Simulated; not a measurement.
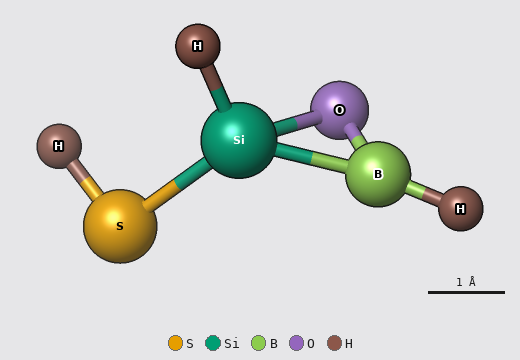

Fig. 1: The starting structure (ball-and-stick view, seen at a tilt). Bond lengths as drawn: B–H 1.19 Å, B–O 1.34 Å, B–Si 1.89 Å, H–S 1.34 Å, H–Si 1.48 Å, O–Si 1.75 Å and S–Si 2.11 Å.

Run report: BSiH$_{3}$SO, molecular dynamics (part 1 of 2)

System: BSiH$_{3}$SO.
Method: RKS revPBE-d3bjatm/def2-SVP.

The geometry comes from this level: PBE0-D4/def2-TZVP. Figures and captions count atoms from 1; the log counts them from 0 in places.

### What the program printed
```
Functional definition: revPBE
  name "revPBE"
  cite "Zhang & Yang, Phys. Rev. Lett. 80, 890 (1998) doi:10.1103/PhysRevLett.80.890"
  cite "Perdew, Burke & Ernzerhof, Phys. Rev. Lett. 77, 3865 (1996) doi:10.1103/PhysRevLett.77.3865"
  parameter kappa = 1.245
  parameter beta = 0.06672455060314922
  exchange = pbe_x(kappa = kappa, mu = beta*pi^2/3)
  correlation = pbe_c(beta = beta)
872 factors; their error is unknown
mean field evaluation 1: about -21468.5320 eV, gradient 5.0e1 eV
mean field evaluation 2: about -21423.8158 eV, gradient 1.5e2 eV
mean field evaluation 4: about -21473.5563 eV, gradient 9.6e0 eV
mean field evaluation 8: about -21473.7973 eV, gradient 1.7e-1 eV
mean field evaluation 16: about -21473.7394 eV, gradient 9.2e-5 eV
mean field -21473.73942910 eV, -789.1453685959 hartree, gradient 1.9e-5 eV, S^2 0.000000; 0 other end points of the search recorded, 0 dependent functions left out
the calculation of the forces begins
reference -21473.73946796 eV, -789.1453700242 hartree; 23, 23 occupied and 56, 56 virtual orbitals, 872 factors
md step     0: t =     0.00 fs  T =   300.0 K  F+E_penalty+E_count = -21474.10345914 eV  E_kin = 0.193890 eV  conserved = -21473.90956914 eV  (27 SCF iters)
these checks for a lower state are left out or cut short: starts, cluster_reference, orbital_swaps, neighbouring_geometries, increment
872 factors; their error is unknown
mean field -21473.64912586 eV, -789.1420500133 hartree, gradient 1.2e-5 eV, S^2 0.000000; 0 other end points of the search recorded, 0 dependent functions left out
[... from here on the field's lines of each further geometry are left out, up to the last ...]
md step     1: t =     2.00 fs  T =   189.9 K  F+E_penalty+E_count = -21474.01350653 eV  E_kin = 0.122725 eV  conserved = -21473.89078179 eV  (29 SCF iters, 3 dispersion substeps)
md step     2: t =     4.00 fs  T =   213.7 K  F+E_penalty+E_count = -21474.04451475 eV  E_kin = 0.138147 eV  conserved = -21473.90636822 eV  (29 SCF iters, 3 dispersion substeps)
md step     3: t =     6.00 fs  T =   207.0 K  F+E_penalty+E_count = -21474.03839199 eV  E_kin = 0.133757 eV  conserved = -21473.90463464 eV  (29 SCF iters, 3 dispersion substeps)
md step     4: t =     8.00 fs  T =   136.7 K  F+E_penalty+E_count = -21473.98353969 eV  E_kin = 0.088367 eV  conserved = -21473.89517237 eV  (29 SCF iters, 3 dispersion substeps)
md step     5: t =    10.00 fs  T =   170.6 K  F+E_penalty+E_count = -21474.00978430 eV  E_kin = 0.110233 eV  conserved = -21473.89955112 eV  (29 SCF iters, 3 dispersion substeps)
md step     6: t =    12.00 fs  T =   224.3 K  F+E_penalty+E_count = -21474.05399570 eV  E_kin = 0.144949 eV  conserved = -21473.90904640 eV  (28 SCF iters, 3 dispersion substeps)
md step     7: t =    14.00 fs  T =   177.7 K  F+E_penalty+E_count = -21474.00980981 eV  E_kin = 0.114863 eV  conserved = -21473.89494693 eV  (29 SCF iters, 3 dispersion substeps)
md step     8: t =    16.00 fs  T =   221.5 K  F+E_penalty+E_count = -21474.04601056 eV  E_kin = 0.143180 eV  conserved = -21473.90283021 eV  (29 SCF iters, 3 dispersion substeps)
md step     9: t =    18.00 fs  T =   278.5 K  F+E_penalty+E_count = -21474.08632255 eV  E_kin = 0.180016 eV  conserved = -21473.90630657 eV  (29 SCF iters, 3 dispersion substeps)
md step    10: t =    20.00 fs  T =   249.7 K  F+E_penalty+E_count = -21474.05923163 eV  E_kin = 0.161355 eV  conserved = -21473.89787656 eV  (29 SCF iters, 3 dispersion substeps)
md step    11: t =    22.00 fs  T =   269.6 K  F+E_penalty+E_count = -21474.07435275 eV  E_kin = 0.174254 eV  conserved = -21473.90009898 eV  (29 SCF iters, 3 dispersion substeps)
md step    12: t =    24.00 fs  T =   296.8 K  F+E_penalty+E_count = -21474.10035563 eV  E_kin = 0.191807 eV  conserved = -21473.90854906 eV  (28 SCF iters, 3 dispersion substeps)
md step    13: t =    26.00 fs  T =   216.2 K  F+E_penalty+E_count = -21474.03743194 eV  E_kin = 0.139705 eV  conserved = -21473.89772725 eV  (29 SCF iters, 3 dispersion substeps)
md step    14: t =    28.00 fs  T =   209.2 K  F+E_penalty+E_count = -21474.03440739 eV  E_kin = 0.135183 eV  conserved = -21473.89922451 eV  (29 SCF iters, 3 dispersion substeps)
md step    15: t =    30.00 fs  T =   259.1 K  F+E_penalty+E_count = -21474.07519939 eV  E_kin = 0.167470 eV  conserved = -21473.90772892 eV  (29 SCF iters, 3 dispersion substeps)
md step    16: t =    32.00 fs  T =   219.6 K  F+E_penalty+E_count = -21474.03947149 eV  E_kin = 0.141905 eV  conserved = -21473.89756682 eV  (29 SCF iters, 3 dispersion substeps)
md step    17: t =    34.00 fs  T =   230.5 K  F+E_penalty+E_count = -21474.04836644 eV  E_kin = 0.148967 eV  conserved = -21473.89939952 eV  (29 SCF iters, 3 dispersion substeps)
md step    18: t =    36.00 fs  T =   264.6 K  F+E_penalty+E_count = -21474.07961723 eV  E_kin = 0.171003 eV  conserved = -21473.90861454 eV  (28 SCF iters, 3 dispersion substeps)
md step    19: t =    38.00 fs  T =   171.4 K  F+E_penalty+E_count = -21474.01216218 eV  E_kin = 0.110755 eV  conserved = -21473.90140734 eV  (29 SCF iters, 3 dispersion substeps)
the calculation of the forces begins
reference -21473.61586050 eV, -789.1408275337 hartree; 23, 23 occupied and 56, 56 virtual orbitals, 872 factors
872 factors; their error is unknown
mean field evaluation 192: about -21473.6158 eV, gradient 7.1e-3 eV
mean field -21473.61582128 eV, -789.1408260925 hartree, gradient 1.9e-5 eV, S^2 0.000000; 1 other end points of the search recorded, 0 dependent functions left out
the calculation of the forces begins
reference -21473.61586050 eV, -789.1408275337 hartree; 23, 23 occupied and 56, 56 virtual orbitals, 872 factors
md step    20: t =    40.00 fs  T =   113.0 K  F+E_penalty+E_count = -21473.96685966 eV  E_kin = 0.073001 eV  conserved = -21473.89385867 eV  (28 SCF iters, 3 dispersion substeps)
```

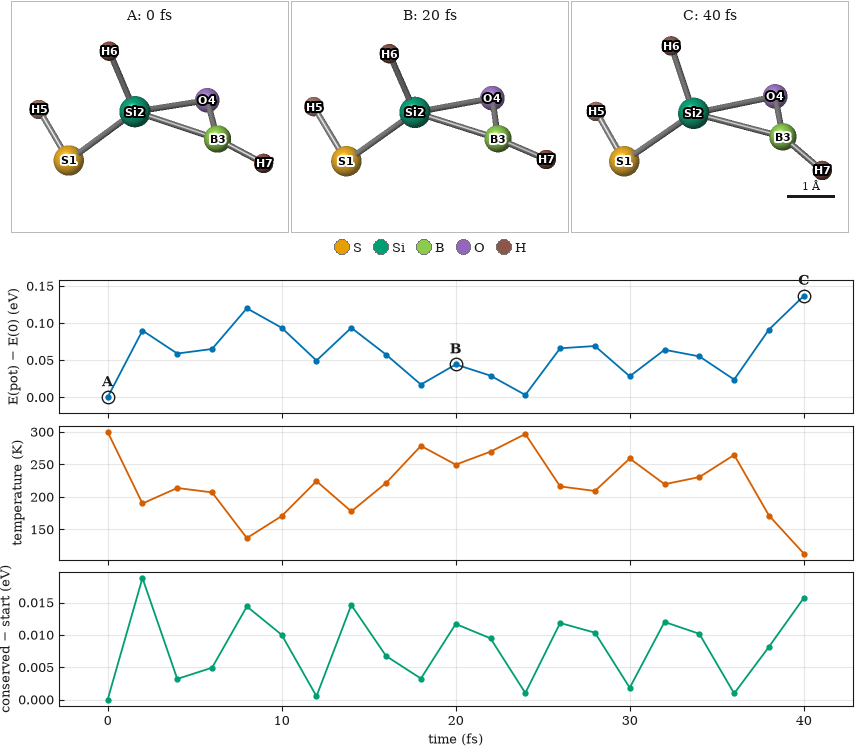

Fig. 2: Frames of the molecular dynamics (ball-and-stick, seen at a tilt) above the curves, on which the letters mark them. The trajectory kept here has 21 frames over 40 fs. The temperature starts at 300 K, ranges from 113 to 300 K and averages 227 K over the second half. The potential energy ends 0.137 eV above its first value. The conserved quantity stays within 0.019 eV. After an unweighted best fit of the last frame on the first, the root-mean-square displacement is 0.15 Å.

```
Total energy: -21473.96689888 eV, -789.1537279561 hartree
Atom 0 at    -2.149673    -0.109101     0.452329 Å, force     0.856453    -1.634962     0.928403 eV/Å
Atom 1 at    -0.034232     0.360697     0.284719 Å, force     0.641892     0.237544    -0.617831 eV/Å
Atom 2 at     1.498128    -0.920037     0.087620 Å, force    -1.326745     0.743056    -0.930274 eV/Å
Atom 3 at     1.033126    -0.480258    -1.113005 Å, force     0.229316    -0.533673     1.509657 eV/Å
Atom 4 at    -2.564803     0.920680    -0.221405 Å, force    -0.538222     1.486574    -1.030573 eV/Å
Atom 5 at     0.025983     1.799789    -0.249006 Å, force     0.028859    -0.463722     0.351946 eV/Å
Atom 6 at     2.240280    -1.765253     0.550043 Å, force     0.108446     0.165184    -0.211328 eV/Å
Dipole moment:    -0.042395     0.199032     0.115033 e Å
```

### Trajectory as extended XYZ (Å, eV, eV/Å), 21 frames, from step=0 to step=20
```
7
Properties=species:S:1:pos:R:3:forces:R:3 step=0 time_fs=0.0 energy=-21474.10346 temperature=300.0
S    -2.0565   -0.1352    0.4218   -0.3489  -0.5195   0.2920
Si   -0.0109    0.3700    0.2428   -0.3612   0.6021   1.0221
B     1.3854   -0.9052    0.1391    0.0681  -0.0673   0.4284
O     0.8708   -0.4612   -1.0186    0.4114  -0.3957  -1.4898
H    -2.5038    0.9294   -0.2668   -0.1888   0.3864  -0.2705
H     0.1336    1.8305    0.0644    0.0405   0.3439  -0.0699
H     2.2426   -1.6964    0.3715    0.3789  -0.3498   0.0878
7
Properties=species:S:1:pos:R:3:forces:R:3 step=1 time_fs=2.0 energy=-21474.01351 temperature=189.9
S    -2.0608   -0.1323    0.4236    0.2441  -1.6980   1.0184
Si   -0.0082    0.3649    0.2358   -0.6455   0.3909   1.3212
B     1.3846   -0.9072    0.1389    0.2091  -0.0664   0.6690
O     0.8722   -0.4560   -1.0175    0.5680  -0.5257  -1.7418
H    -2.4848    0.8975   -0.2375   -0.6980   1.5937  -1.0385
H     0.1361    1.8163    0.1091    0.0705   0.6147  -0.1508
H     2.2702   -1.6589    0.4208    0.2517  -0.3092  -0.0775
7
Properties=species:S:1:pos:R:3:forces:R:3 step=2 time_fs=4.0 energy=-21474.04452 temperature=213.7
S    -2.0649   -0.1315    0.4266    0.0100  -0.8925   0.4788
Si   -0.0064    0.3603    0.2305   -0.8171   0.6042   1.4476
B     1.3846   -0.9094    0.1411    0.5437  -0.2201   0.7695
O     0.8751   -0.4521   -1.0206    0.7330  -0.6453  -1.6805
H    -2.4926    0.9266   -0.2480   -0.3834   0.8111  -0.5315
H     0.1414    1.8257    0.1481    0.0602   0.3999  -0.1732
H     2.3074   -1.6332    0.4671   -0.1464  -0.0573  -0.3108
7
Properties=species:S:1:pos:R:3:forces:R:3 step=3 time_fs=6.0 energy=-21474.03839 temperature=207.0
S    -2.0690   -0.1318    0.4302   -0.4760   0.5480  -0.4471
Si   -0.0057    0.3565    0.2273   -0.8391   0.9972   1.4220
B     1.3864   -0.9124    0.1461    0.6574  -0.1803   0.5927
O     0.8797   -0.4498   -1.0277    0.8734  -0.7427  -1.2902
H    -2.5150    0.9868   -0.2788    0.1795  -0.6108   0.3711
H     0.1489    1.8504    0.1804    0.0210  -0.0866  -0.1804
H     2.3390   -1.6097    0.5015   -0.4162   0.0752  -0.4683
7
Properties=species:S:1:pos:R:3:forces:R:3 step=4 time_fs=8.0 energy=-21473.98354 temperature=136.7
S    -2.0736   -0.1314    0.4333   -0.6469   1.1860  -0.8532
Si   -0.0062    0.3541    0.2260   -0.7208   1.1810   1.2773
B     1.3907   -0.9160    0.1532    0.3741   0.1516   0.1352
O     0.8865   -0.4493   -1.0380    0.9497  -0.7983  -0.6649
H    -2.5306    1.0236   -0.2954    0.4212  -1.2321   0.7614
H     0.1573    1.8718    0.2058   -0.0202  -0.4616  -0.1936
H     2.3547   -1.5834    0.5180   -0.3572  -0.0267  -0.4620
7
Properties=species:S:1:pos:R:3:forces:R:3 step=5 time_fs=10.0 energy=-21474.00978 temperature=170.6
S    -2.0790   -0.1295    0.4353   -0.4988   0.9675  -0.7182
Si   -0.0077    0.3534    0.2265   -0.5140   1.0051   1.0491
B     1.3962   -0.9192    0.1607   -0.1932   0.6479  -0.4626
O     0.8955   -0.4507   -1.0499    0.9346  -0.7912   0.0345
H    -2.5300    1.0131   -0.2829    0.3341  -0.9998   0.6168
H     0.1649    1.8755    0.2238   -0.0448  -0.5338  -0.2079
H     2.3567   -1.5580    0.5168   -0.0180  -0.2956  -0.3118
7
Properties=species:S:1:pos:R:3:forces:R:3 step=6 time_fs=12.0 energy=-21474.05400 temperature=224.3
S    -2.0850   -0.1266    0.4365   -0.0089  -0.1420  -0.0266
Si   -0.0099    0.3540    0.2284   -0.3119   0.5175   0.7832
B     1.4011   -0.9199    0.1666   -0.6419   1.0021  -0.9729
O     0.9068   -0.4540   -1.0617    0.8247  -0.7125   0.6594
H    -2.5167    0.9645   -0.2467   -0.0967   0.1209  -0.0797
H     0.1708    1.8588    0.2338   -0.0420  -0.2822  -0.2146
H     2.3580   -1.5440    0.5036    0.2766  -0.5038  -0.1488
```

Time and hardware: the run behind this (7 atoms in its input) took 24 s (wall time) on 2 threads of Intel Xeon Platinum 8488C. Command: `dft run in.yaml --threads 2 --pin off --events-out ev --progress --plain --max-ram 4352MiB`. The host was shared, and the program was a development build.
